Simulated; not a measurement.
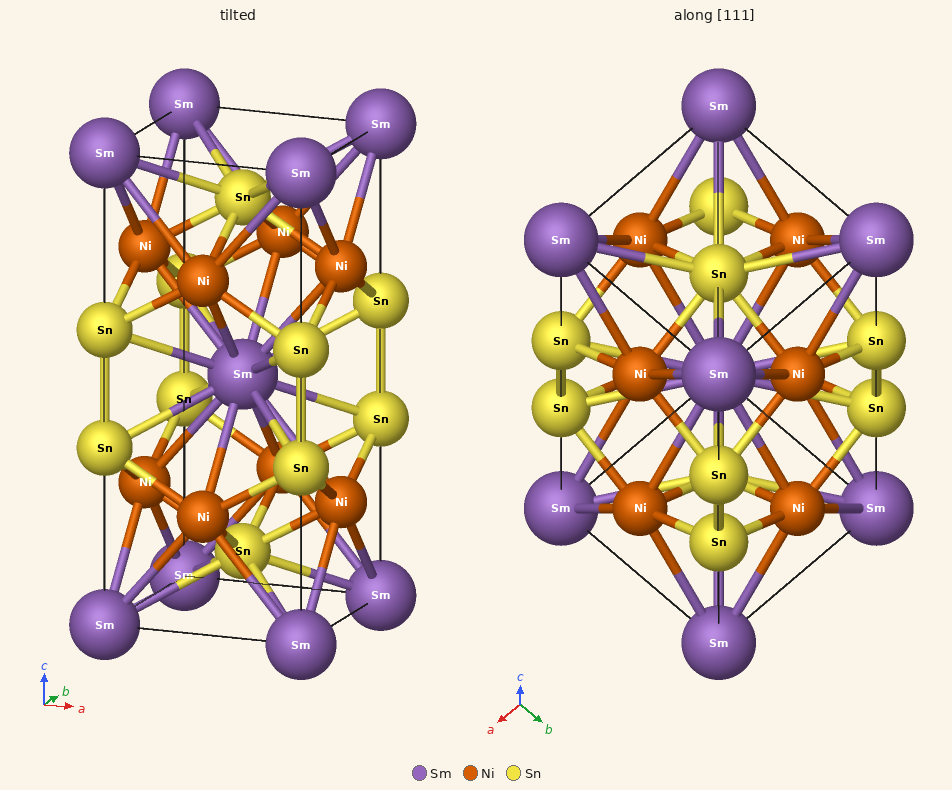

Drawn in the ball-and-stick manner and seen slightly off an axis and along [111]. The conventional unit cell is outlined; an atom on or near a face, edge or corner is repeated at each equivalent position.

It has the composition SmNi2Sn2. The symmetry is that of I4/mmm (No. 139), on a body-centred tetragonal lattice. Prototype: ThCr₂Si₂ type. There are 10 atoms in the cell: 2 Sm, 4 Ni, 4 Sn. With all contacts inside bonding distance counted, the coordination numbers are Sm 16, Ni 8 and Sn 9.

Its origin is a structure as deposited in the Crystallography Open Database. It was set up as input for a calculation with the program.

Run time: the run behind this (5 atoms in its input) was stopped at its time limit after 15 min of wall time on 2 threads (processor not recorded). The program was a development build.
